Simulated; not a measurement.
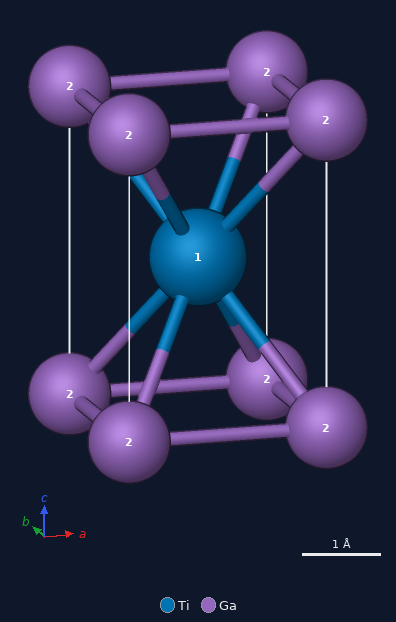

*The input geometry (ball-and-stick view of the cell of the calculation, seen slightly off an axis; atoms are numbered from 1 in the order of the input).*

**Run report: TiGa, single-point calculation**

The run: single-point calculation of TiGa (P4/mmm, 2 atoms in the cell). Method and program: DFT PBEsol, scalar-relativistic, plane waves, PAW, no spin polarisation.

The structure derives from a Materials Project entry. Figures and captions count atoms from 1; the log counts them from 0 in places.

Input
```yaml
crystal:
  lattice:
    - [2.6473, 0.0, 0.0]
    - [0.0, 2.6473, 0.0]
    - [0.0, 0.0, 4.073]
  atoms:
    - { symbol: Ti, position: [0.5, 0.5, 0.5] }
    - { symbol: Ga, position: [0.0, 0.0, 0.0] }
basis:
  ecutwfc: 520.0
kpoints:
  mp_grid: { grid: [16, 16, 12] }
hamiltonian:
  xc: pbesol
scf:
  occupations: { method: gaussian, width: 0.15 }
output:
  forces: true
  stress: true
  eigenvalues: true
```

Machine: 1 thread of Arm Neoverse V1, 24 GiB of memory available, shared host.

Command:
```bash
dft run input.yaml --threads 1 --pin off --max-ram 2048MiB --backend cpu --events-out ev --progress --plain --runs-dir out
```

Output
```
Engine: dft, aarch64-unknown-linux-gnu
Pseudopotentials: kind: paw
Pseudopotential: Ti, paw, valence charge 12, recommended cutoff 420 eV (normal), Ti.paw
Pseudopotential: Ga, paw, valence charge 13, recommended cutoff 420 eV (normal), Ga.paw
Functional definition: PBEsol
  exchange = pbesol_x
  correlation = pbesol_c
Crystal: 2 atoms, lattice volume = 28.544 Å³
Basis set: ecut = 520 eV, 763 PW (Γ), exchange–correlation on 40×40×64 points (8 copies of the dense FFT grid, shifted against one another)
Bands: 17, of which v1, the nominal top of the filled ones, is band 13 counted from 1 (12 counted from 0)
Symmetry: 16 space group operations
Space group: P4/mmm (ITA 123), of the structure as read, at distance tolerance 3.1e-5 Å
k-points: 315 of 3072
Non-local potential: Ti, projectors of the file, l = 0: 3, l = 1: 2, l = 2: 3, l = 3: 1
Non-local potential: Ga, projectors of the file, l = 0: 2, l = 1: 2, l = 2: 3, l = 3: 1
PAW form: soft (Blöchl's): semilocal exchange-correlation on the pseudo side does not see the compensation charge
PAW frozen core: Ti, regenerated for the run's functional, and the local potential with it (the file was generated under x = pbe(κ = 0.804, μ = 0.2195149727645171), c = pbe(β = 0.06672455060314922))
PAW frozen core: Ga, regenerated for the run's functional, and the local potential with it (the file was generated under x = pbe(κ = 0.804, μ = 0.2195149727645171), c = pbe(β = 0.06672455060314922))
PAW one-centre angular grid: Ti, 590 points (default); XC on 64 Gauss nodes
PAW one-centre angular grid: Ga, 590 points (default); XC on 64 Gauss nodes
Initial density: superposition of atomic densities (neutral atoms: chi_scale 0, normalization atom), corrected by the library's trained network
Initial wavefunctions: pseudopotential atomic-orbital guess
Functional: x = pbesol(κ = 0.804, μ = 0.12345679012345678), c = pbesol(β = 0.046)
SCF iter   1: F=—  HF=-6218.077309 eV  |F-HF|=—  |Δ(HF+E_count)|=         —  Δρ=7.05e-3  dr2=9.20e-3  ethr=1.77e-3  ⟨swp⟩=5.0  Hψ=23329  notcnv=0
preconditioner: auto → none  [metal: Δε(μ)=0.008 eV  Ē_g=18.722 eV  σ=0.150 eV  W_gap=0.03  n_scr=6 (ndim 8)  ℏωp=33.3 eV  f_vac=0.000  D(μ)=1.50/eV (n_scr^D=14)  sad-step TF]
SCF iter   2: F=—  HF=-6218.074967 eV  |F-HF|=—  |Δ(HF+E_count)|=   2.34e-3  Δρ=3.67e-3  dr2=3.11e-3  ethr=3.68e-5  ⟨swp⟩=2.3  Hψ=10181  notcnv=0
SCF iter   3: F=—  HF=-6218.074457 eV  |F-HF|=—  |Δ(HF+E_count)|=   5.10e-4  Δρ=1.20e-3  dr2=2.17e-4  ethr=1.24e-5  ⟨swp⟩=2.1  Hψ=8152  notcnv=0
SCF iter   4: F=—  HF=-6218.074317 eV  |F-HF|=—  |Δ(HF+E_count)|=   1.40e-4  Δρ=2.35e-4  dr2=5.91e-6  ethr=8.70e-7  ⟨swp⟩=2.0  Hψ=7570  notcnv=0
SCF iter   5: F=—  HF=-6218.074284 eV  |F-HF|=—  |Δ(HF+E_count)|=   3.29e-5  Δρ=2.92e-5  dr2=1.63e-7  ethr=2.36e-8  ⟨swp⟩=2.0  Hψ=8681  notcnv=0
SCF iter   6: F=-6218.074284 eV  HF=-6218.074284 eV  |F-HF|=1.30e-8  |Δ(HF+E_count)|=   2.91e-8  Δρ=1.07e-5  dr2=2.97e-8  ethr=4.00e-10  ⟨swp⟩=5.4  Hψ=24098  notcnv=0
SCF 1 converged in 6 iterations: F = -6218.074284 eV  dr2 = 2.97e-8
  greatest PAW one-centre occupation: 0.999 electrons in one spin orbital (limit 2), on the Ti atom at site 0 (counted from 0), in its partial waves of l = 0
SCF converged after 6 iterations
Free energy (F): -6218.074284 eV
Harris-Foulkes:  -6218.074284 eV  (|F-HF|=1.30e-8)
Internal energy: -6218.057299 eV  (E = F + TS)
E sigma→0 (E₀):  -6218.065791 eV
Entropy (-TS):   -0.016985 eV (-8.492 meV/atom)
Fermi energy:    14.992796 eV
--- Per-component energies (eV) ---
  E_band       = -102.627960
  E_kinetic    = 394.602450
  E_local      = -2288.217613  (includes V_loc(G=0)·N_el)
  E_nonlocal   = 434.301366
  E_hartree    = 1059.987728
  E_xc         = -168.632314
  E_vxc        = -184.100692  (∫ρ·V_xc dr)
  E_paw        = -2970.569415  (= ΣΔE_a)
  E_vpaw       = -579.187179  (= ΣTr[D̂ρ^β])
  E_aug_tail   = 0.000042  (compensation charges beyond the density's cutoff)
  E_ewald      = -2680.531907
  E_core_change = 1.002362  (= ΣΔE_core)
  E_smearing   = -0.016985  (= −TS)
  E_closure    = 0.000000  (closes the sum)
  Σ components = -6218.074284   (vs F -6218.074284, Δ=0.00e0)
--- Forces (eV/Å), atoms counted from 1 ---
  atom   1  Ti     0.00000000    -0.00000000     0.00000000
  atom   2  Ga    -0.00000000    -0.00000000     0.00000000
  max |Σ_I F_I| component: 3.20e-30 eV/Å
--- Stress (GPa, compression-positive) ---
       11.408943       0.000000       0.000000
        0.000000      11.408943       0.000000
        0.000000       0.000000       1.608802
  P = ⅓ Tr σ = 8.1422 GPa (81.422 kbar)
--- Band table (eV; the first three rows and the last of 315) ---
  k-point 0: bands = ["-41.2705", "-17.8011", "-17.1536", "-17.1536", "-0.0346", "0.2119", "0.5117", "0.5117", "0.5788", "4.1172", "12.9128", "13.6773", "13.9011", "17.6654", "17.6654", "18.9353", "21.4014"]
  k-point 1: bands = ["-41.2705", "-17.8028", "-17.1536", "-17.1536", "-0.0343", "0.2136", "0.5123", "0.5123", "0.5789", "4.1792", "12.4097", "13.9025", "14.0226", "17.6301", "17.6301", "18.9351", "21.6543"]
  k-point 2: bands = ["-41.2703", "-17.8074", "-17.1536", "-17.1536", "-0.0335", "0.2181", "0.5138", "0.5138", "0.5790", "4.3593", "11.5744", "13.9062", "14.4313", "17.5371", "17.5371", "18.9347", "22.3627"]
  k-point 314: bands = ["-41.0292", "-17.8787", "-17.8787", "-17.5977", "0.0848", "0.3027", "0.3027", "0.5838", "0.7651", "11.7879", "12.2769", "12.2769", "15.5157", "17.2606", "19.7630", "19.9232", "19.9232"]
```

Key numbers

```csv
quantity,value
outcome,converged
space group (tolerance 0.01 Å),P4/mmm (123)
electrons treated,25
free energy,−6218.0743 eV
Fermi energy,14.993 eV
gap on the k-point mesh,none (metallic)
pressure,8.14 GPa
largest force (length of the vector),under 0.001 eV/Å
wall time,10 s
peak memory,0.45 GiB
```
